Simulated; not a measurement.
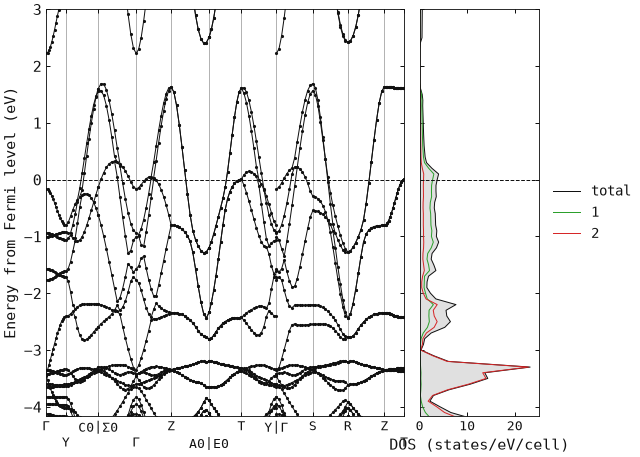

Band structure and density of states. Energies are counted from the Fermi level. The partial curves are projected on Löwdin-orthogonalised atomic shells.

Calculation on AgS, space group Cmcm (No. 63), 4 atoms in the cell; a = 6.64 Å, b = 6.64 Å, c = 3.62 Å, α = 90.00°, β = 90.00°, γ = 148.59°.

DFT PBE, scalar-relativistic, plane waves, PAW, no spin polarisation, 14×14×14 k mesh, 420 eV cutoff.

Assign each number in the legend. The candidates: Ag 4d, S 3p.

1 is S 3p; 2 is Ag 4d.

Is there a gap at the Fermi level?

A metal: bands cross the Fermi level along this path.

The structure is an invented one, so it need not be a known or stable phase.

Time and hardware: the PBE single point behind this (4 atoms in its input) took 2.4 min of wall time on one thread of Arm Neoverse V2, with a peak memory of 1.5 GiB. The host was shared with other jobs. The program was a development build.
